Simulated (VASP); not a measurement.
# BaTiO3: O into a neighbouring O vacancy

Aim: the barrier for one hop in BaTiO3: O into a neighbouring O vacancy. The start is a cell from a database of measured crystal structures.

Method: PBEsol, no spin polarisation; plane waves and PAW (Ba_sv, Ti, O), in VASP 6.6.1.

### 1. The host crystal

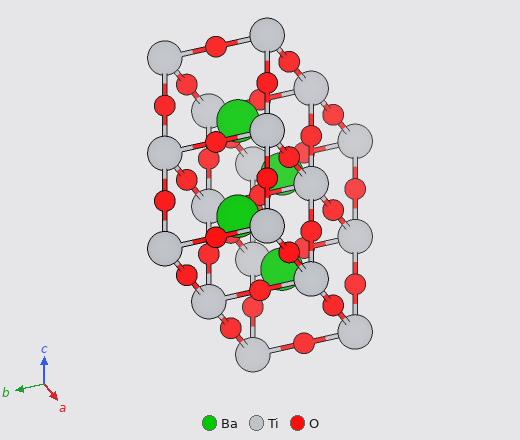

The cell as given, from a free direction (barium green, titanium light grey, oxygen red). 2×1×2 cells are drawn. Some periodic images of atoms are drawn too.

As a file:

```cif
data_structure
_symmetry_space_group_name_H-M 'P 1'
_symmetry_Int_Tables_number 1
_cell_length_a 4.0060
_cell_length_b 4.0060
_cell_length_c 4.0060
_cell_angle_alpha 90.000
_cell_angle_beta 90.000
_cell_angle_gamma 90.000
_cell_volume 64.29
loop_
_atom_site_label
_atom_site_type_symbol
_atom_site_fract_x
_atom_site_fract_y
_atom_site_fract_z
_atom_site_occupancy
Ba1 Ba 0.50000 0.50000 0.50000 1
Ti2 Ti 0.00000 0.00000 0.00000 1
O3 O 0.00000 0.00000 0.50000 1
O4 O 0.00000 0.50000 0.00000 1
O5 O 0.50000 0.00000 0.00000 1
```

### 2. Relax the host

First cell and atoms are relaxed at a raised cutoff, so that later runs start from this functional's own cell.

Contents of INCAR:

```
SYSTEM = BaTiO3
PREC = Accurate
ENCUT = 520
EDIFF = 1E-06
NELM = 120
ISMEAR = 0
SIGMA = 0.1
LREAL = .FALSE.
ALGO = Normal
GGA = PS
NBANDS = 22
LASPH = .TRUE.
LORBIT = 11
LWAVE = .FALSE.
LCHARG = .FALSE.
KPAR = 6
IBRION = 2
NSW = 40
ISIF = 3
EDIFFG = -0.02
POTIM = 0.4
```

Contents of POSCAR:

```
BaTiO3
1.0
    4.0060000000      0.0000000000      0.0000000000
    0.0000000000      4.0060000000      0.0000000000
    0.0000000000      0.0000000000      4.0060000000
Ba Ti O
1 1 3
Direct
    0.5000000000      0.5000000000      0.5000000000
    0.0000000000      0.0000000000      0.0000000000
    0.0000000000      0.0000000000      0.5000000000
    0.0000000000      0.5000000000      0.0000000000
    0.5000000000      0.0000000000      0.0000000000
```

Contents of KPOINTS:

```
Automatic mesh
0
Gamma
5 5 5
0 0 0
```

The projector-augmented-wave data sets are Ba_sv, Ti and O (PBE family, release 64).

Started as:

```console
> mpirun -np 6 vasp_std
```

Log:

```text
[banner, memory and clock lines left out]
running    6 mpi-ranks, on    1 nodes
 distrk:  each k-point on    1 cores,    6 groups
 distr:  one band on    1 cores,    1 groups

 POSCAR found type information on POSCAR BaTiO
 POSCAR found :  3 types and       5 ions
|                                                                             |
|           W    W    AA    RRRRR   N    N  II  N    N   GGGG   !!!           |
|           W    W   A  A   R    R  NN   N  II  NN   N  G    G  !!!           |
|           W    W  A    A  R    R  N N  N  II  N N  N  G       !!!           |
|           W WW W  AAAAAA  RRRRR   N  N N  II  N  N N  G  GGG   !            |
|           WW  WW  A    A  R   R   N   NN  II  N   NN  G    G                |
|           W    W  A    A  R    R  N    N  II  N    N   GGGG   !!!           |
|                                                                             |
|     For optimal performance we recommend to set                             |
|       NCORE = 2 up to number-of-cores-per-socket                            |
|     NCORE specifies how many cores store one orbital (NPAR=cpu/NCORE).      |
|     This setting can greatly improve the performance of VASP for DFT.       |
|     The default, NCORE=1 might be grossly inefficient on modern             |
|     multi-core architectures or massively parallel machines. Do your        |
|     Unfortunately you need to use the default for GW and RPA                |
|     calculations (for HF NCORE is supported but not extensively tested      |
|     yet).                                                                   |
|                                                                             |

|                                                                             |
|               ----> ADVICE to this user running VASP <----                  |
|                                                                             |
|     You enforced a specific xc type in the INCAR file but a different       |
|     [... a line on the potential file left out ...]
|     I HOPE YOU KNOW WHAT YOU ARE DOING!                                     |
|                                                                             |

 LDA part: xc-table for (Slater+PW92), standard interpolation
 POSCAR, INCAR and KPOINTS ok, starting setup
 FFT: planning ... GRIDC
 FFT: planning ... GRID_SOFT
 FFT: planning ... GRID
 WAVECAR not read
 entering main loop
       N       E                     dE             d eps       ncg     rms          rms(c)
DAV:   1     0.292285177929E+03    0.29229E+03   -0.15272E+04   440   0.141E+03
DAV:   2    -0.271133022927E+02   -0.31940E+03   -0.30570E+03   610   0.331E+02
DAV:   3    -0.512438845945E+02   -0.24131E+02   -0.23957E+02   578   0.110E+02
DAV:   4    -0.521608675659E+02   -0.91698E+00   -0.91605E+00   646   0.179E+01
DAV:   5    -0.521730430457E+02   -0.12175E-01   -0.12170E-01   554   0.197E+00    0.286E+01
DAV:   6    -0.419121649412E+02    0.10261E+02   -0.50872E+01   564   0.455E+01    0.104E+01
DAV:   7    -0.419467864936E+02   -0.34622E-01   -0.83382E+00   548   0.207E+01    0.918E+00
DAV:   8    -0.416312770642E+02    0.31551E+00   -0.84544E-01   570   0.921E+00    0.234E+00
DAV:   9    -0.416203448886E+02    0.10932E-01   -0.13749E-01   526   0.239E+00    0.415E-01
DAV:  10    -0.416164192169E+02    0.39257E-02   -0.25441E-02   518   0.971E-01    0.672E-01
DAV:  11    -0.416134700586E+02    0.29492E-02   -0.46747E-03   530   0.100E+00    0.791E-02
DAV:  12    -0.416136065980E+02   -0.13654E-03   -0.61730E-04   552   0.152E-01    0.766E-02
DAV:  13    -0.416134813095E+02    0.12529E-03   -0.29295E-04   542   0.136E-01    0.208E-02
DAV:  14    -0.416134761912E+02    0.51182E-05   -0.45228E-05   616   0.605E-02    0.115E-02
DAV:  15    -0.416134758505E+02    0.34074E-06   -0.31761E-06   428   0.121E-02
   1 F= -.41613476E+02 E0= -.41613476E+02  d E =-.416135E+02
 curvature:   0.00 expect dE= 0.000E+00 dE for cont linesearch  0.000E+00
 trial: gam= 0.00000 g(F)=  0.000E+00 g(S)=  0.155E-01 ort = 0.000E+00 (trialstep = 0.100E+01)
 search vector abs. value=  0.155E-01
 bond charge predicted
       N       E                     dE             d eps       ncg     rms          rms(c)
DAV:   1    -0.416893740806E+02   -0.75898E-01   -0.17024E+00   452   0.976E+00    0.224E+00
DAV:   2    -0.416453543616E+02    0.44020E-01   -0.35452E-01   628   0.583E+00    0.181E+00
DAV:   3    -0.416183383066E+02    0.27016E-01   -0.60924E-02   592   0.282E+00    0.481E-01
DAV:   4    -0.416157262366E+02    0.26121E-02   -0.92991E-03   570   0.574E-01    0.147E-01
DAV:   5    -0.416157536057E+02   -0.27369E-04   -0.94189E-04   672   0.163E-01    0.642E-02
DAV:   6    -0.416158312544E+02   -0.77649E-04   -0.80743E-05   542   0.645E-02    0.192E-02
DAV:   7    -0.416158330386E+02   -0.17842E-05   -0.20190E-05   616   0.289E-02    0.324E-03
DAV:   8    -0.416158333476E+02   -0.30891E-06   -0.73606E-07   262   0.624E-03
   2 F= -.41615833E+02 E0= -.41615833E+02  d E =-.235750E-02
 trial-energy change:   -0.002357  1 .order   -0.002243   -0.015496    0.011011
 step:   0.5909(harm=  0.5846)  dis= 0.00000  next Energy=   -41.618078 (dE=-0.460E-02)
 bond charge predicted
       N       E                     dE             d eps       ncg     rms          rms(c)
DAV:   1    -0.416303908396E+02   -0.14558E-01   -0.28363E-01   452   0.397E+00    0.915E-01
DAV:   2    -0.416230212605E+02    0.73696E-02   -0.59304E-02   620   0.234E+00    0.760E-01
DAV:   3    -0.416185373987E+02    0.44839E-02   -0.11005E-02   586   0.123E+00    0.196E-01
DAV:   4    -0.416180607226E+02    0.47668E-03   -0.15600E-03   540   0.247E-01    0.749E-02
DAV:   5    -0.416180594875E+02    0.12351E-05   -0.21171E-04   684   0.759E-02    0.227E-02
DAV:   6    -0.416180642263E+02   -0.47388E-05   -0.16496E-05   518   0.264E-02    0.136E-02
DAV:   7    -0.416180628543E+02    0.13720E-05   -0.47665E-06   468   0.132E-02    0.361E-03
DAV:   8    -0.416180624798E+02    0.37443E-06   -0.21360E-07   226   0.367E-03
   3 F= -.41618062E+02 E0= -.41618062E+02  d E =-.458663E-02
 curvature:  -0.29 expect dE=-0.348E-07 dE for cont linesearch -0.348E-07
 trial: gam= 0.00000 g(F)=  0.121E-62 g(S)=  0.119E-06 ort =-0.429E-04 (trialstep = 0.918E+00)
 search vector abs. value=  0.119E-06
 reached required accuracy - stopping structural energy minimisation
```

It took 7 s on 6 MPI ranks of Intel Xeon 6975P-C (Granite Rapids), shared host; peak memory 1.1 GiB; 39 s of CPU time.

Lines that name or quote the potential files are left out of all logs, and their timing lines are given in words.

OUTCAR, selected parts (step 2):

```text
ion  position               nearest neighbor table
   1  0.500  0.500  0.500-   3 2.83   4 2.83   5 2.83   4 2.83   5 2.83   3 2.83   5 2.83   5 2.83
                             3 2.83   4 2.83   4 2.83   3 2.83   2 3.47   2 3.47   2 3.47   2 3.47
   2  0.000  0.000  0.000-   3 2.00   4 2.00   5 2.00   3 2.00   4 2.00   5 2.00   1 3.47   1 3.47
                             1 3.47   1 3.47   1 3.47   1 3.47   1 3.47   1 3.47
   3  0.000  0.000  0.500-   2 2.00   2 2.00   1 2.83   1 2.83   1 2.83   1 2.83
   4  0.000  0.500  0.000-   2 2.00   2 2.00   1 2.83   1 2.83   1 2.83   1 2.83
   5  0.500  0.000  0.000-   2 2.00   2 2.00   1 2.83   1 2.83   1 2.83   1 2.83

  LATTYP: Found a simple cubic cell.
 ALAT       =     4.0060000000

 Subroutine GETGRP returns: Found 48 space group operations
 (whereof 48 operations were pure point group operations)

The static configuration has the point symmetry O_h .

 Found     10 irreducible k-points:

   k-points           NKPTS =     10   k-points in BZ     NKDIM =     10   number of bands    NBANDS=     22

   dimension x,y,z NGX =    30 NGY =   30 NGZ =   30
   dimension x,y,z NGXF=    60 NGYF=   60 NGZF=   60

   ENCUT  =  520.0 eV  38.22 Ry    6.18 a.u.   7.45  7.45  7.45*2*pi/ulx,y,z

   NELECT =      32.0000    total number of electrons

 k-points in reciprocal lattice and weights: Automatic mesh
   0.00000000  0.00000000  0.00000000       0.008
   0.20000000  0.00000000  0.00000000       0.048
   0.40000000  0.00000000  0.00000000       0.048
   0.20000000  0.20000000  0.00000000       0.096
   0.40000000  0.20000000  0.00000000       0.192
   0.40000000  0.40000000  0.00000000       0.096
   0.20000000  0.20000000  0.20000000       0.064
   0.40000000  0.20000000  0.20000000       0.192
   0.40000000  0.40000000  0.20000000       0.192
   0.40000000  0.40000000  0.40000000       0.064

 average (electrostatic) potential at core
       1 -34.1083       2 -26.9609       3 -71.1052       4 -71.1052       5 -71.1052

 E-fermi :   2.6791

 k-point     1 :       0.0000    0.0000    0.0000
  band No.  band energies     occupation
    ...
     12       1.1983      2.00000
     13       1.1983      2.00000
     14       2.2073      2.00000
     15       2.2073      2.00000
     16       2.2073      2.00000
     17       3.8958      0.00000
     18       3.8958      0.00000
     19       3.8958      0.00000
     20       6.0986      0.00000
     21       6.0986      0.00000
    ...

 k-point     2 :       0.2000    0.0000    0.0000
  band No.  band energies     occupation
    ...
     12       0.7974      2.00000
     13       0.8580      2.00000
     14       1.3485      2.00000
     15       1.9498      2.00000
     16       1.9498      2.00000
     17       3.9494      0.00000
     18       4.6291      0.00000
     19       4.6291      0.00000
     20       6.1021      0.00000
     21       7.0148      0.00000
    ...

 k-point     3 :       0.4000    0.0000    0.0000
  band No.  band energies     occupation
    ...
     12       0.4405      2.00000
     13       0.4586      2.00000
     14       0.4586      2.00000
     15       1.6577      2.00000
     16       1.6577      2.00000
     17       4.0398      0.00000
     18       5.5495      0.00000
     19       5.5495      0.00000
     20       6.1062      0.00000
     21       8.0130      0.00000
    ...

  Total        0.0022670      0.0022670      0.0022670      0.0000000      0.0000000      0.0000000
  in kB        0.0571358      0.0571358      0.0571358      0.0000000      0.0000000      0.0000000
  external PRESSURE =       0.0571358 kB  Pullay stress =       0.0000000 kB

  energy-cutoff  :      520.00
  volume of cell :       63.57
      direct lattice vectors                 reciprocal lattice vectors
     3.991053289 -0.000000000 -0.000000000     0.250560423 -0.000000000 -0.000000000
     0.000000000  3.991053289 -0.000000000     0.000000000  0.250560423 -0.000000000
     0.000000000  0.000000000  3.991053289     0.000000000  0.000000000  0.250560423

 POSITION                                       TOTAL-FORCE (eV/Angst)
 -----------------------------------------------------------------------------------
      1.99553      1.99553      1.99553        -0.000000     -0.000000     -0.000000
      0.00000      0.00000      0.00000         0.000000     -0.000000     -0.000000
      0.00000      0.00000      1.99553         0.000000      0.000000     -0.000000
      0.00000      1.99553     -0.00000         0.000000      0.000000     -0.000000
      1.99553     -0.00000     -0.00000         0.000000      0.000000      0.000000
 -----------------------------------------------------------------------------------
    total drift:                                0.000000     -0.000000      0.000000

  FREE ENERGIE OF THE ION-ELECTRON SYSTEM (eV)
  ---------------------------------------------------
  free  energy   TOTEN  =       -41.6180624798 eV

  energy  without entropy=      -41.6180624798  energy(sigma->0) =      -41.61806248

 reached required accuracy - stopping structural energy minimisation

 total charge
# of ion       s       p       d       tot
------------------------------------------
    1        2.003   5.635   0.341   7.979
    2        0.538   1.023   2.563   4.124
    3        1.561   3.438   0.000   4.999
    4        1.561   3.438   0.000   4.999
    5        1.561   3.438   0.000   4.999
--------------------------------------------------
tot          7.224  16.973   2.904  27.100

[... 3 further parts left out ...]
```

CONTCAR:

```
BaTiO3
   1.00000000000000
     3.9910532887520622   -0.0000000000000000   -0.0000000000000000
     0.0000000000000000    3.9910532887520622   -0.0000000000000000
     0.0000000000000000    0.0000000000000000    3.9910532887520622
  Ba              Ti              O
     1     1     3
Direct
     0.5000000000000000    0.5000000000000000    0.5000000000000000
     0.0000000000000000    0.0000000000000000    0.0000000000000000
     0.0000000000000000    0.0000000000000000    0.5000000000000000
     0.0000000000000000    0.5000000000000000    0.0000000000000000
     0.5000000000000000    0.0000000000000000    0.0000000000000000
```

This run has no spin polarisation, although Ti can carry a moment. The gap is read on the k-mesh alone, so it is an upper bound where the band edges lie off the mesh. Harder data sets than Ba_sv exist (the GW ones), and pressures, volumes and forces can shift noticeably with them. The PAW data sets were made with PBE, which is usual practice but a small mismatch for other functionals. The data set Ti keeps the semicore shell frozen, which is cheaper and a little less accurate. The run keeps the 48 symmetry operations of its start, so it cannot find a distortion of lower symmetry.

Step by step:

```tsv
step	energy less that of the first step (eV)	largest force (eV/Å)	pressure (GPa)	volume (Å³)
1	0.0000	0.0000	-2.04	64.29
2	-0.0024	0.0000	1.48	63.08
3	-0.0046	0.0000	0.01	63.57
```

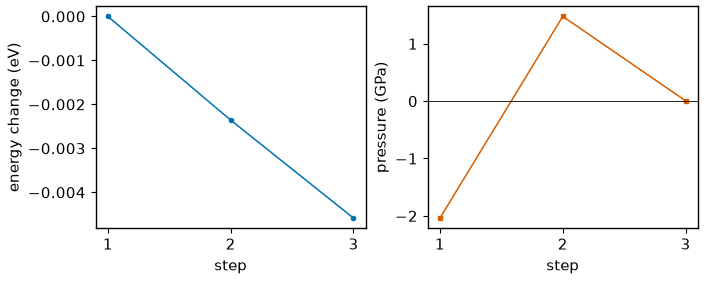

Energy and pressure along the relaxation.

```tsv
conventional cell, symmetrised	before	after	change
a (Å)	4.006	3.991	-0.4 %
b (Å)	4.006	3.991	-0.4 %
c (Å)	4.006	3.991	-0.4 %
volume (Å³/atom)	12.86	12.71	-1.1 %
```

The relaxed structure:

```cif
data_structure
_symmetry_space_group_name_H-M 'P 1'
_symmetry_Int_Tables_number 1
_cell_length_a 3.9911
_cell_length_b 3.9911
_cell_length_c 3.9911
_cell_angle_alpha 90.000
_cell_angle_beta 90.000
_cell_angle_gamma 90.000
_cell_volume 63.57
loop_
_atom_site_label
_atom_site_type_symbol
_atom_site_fract_x
_atom_site_fract_y
_atom_site_fract_z
_atom_site_occupancy
Ba1 Ba 0.50000 0.50000 0.50000 1
Ti2 Ti 0.00000 0.00000 0.00000 1
O3 O 0.00000 0.00000 0.50000 1
O4 O 0.00000 0.50000 0.00000 1
O5 O 0.50000 0.00000 0.00000 1
```

A gap read on the k-mesh alone can miss the band edges.

Numbers from this step:

```
electronic cycles              : 31
electrons                      : 32
free energy (TOTEN)            : -41.62 eV
Fermi energy                   : 2.679 eV
metallic                       : no
gap on the k-mesh              : 1.688 eV
least direct gap on the k-mesh : 1.688 eV
```

The run ended after 3 ionic steps, 0.005 eV below its first step, once forces and stress met EDIFFG = -0.02.

(Part 1 of 7 ends here.)

[Lines on the potential files, build, host, timing and source positions are cut from VASP's logs without a mark.]

[Logs are printed without paths, hosts, clocks, repeated set-up lines and the standing remarks that a program may print on its own settings, such as how far it seeks lower states.]

[Hosts, paths, dates, database ids (printed as entryN), source tags and the programs' standing remarks are cut or masked in the printed files.]

[Runs that stopped without an error message from VASP are left out.]
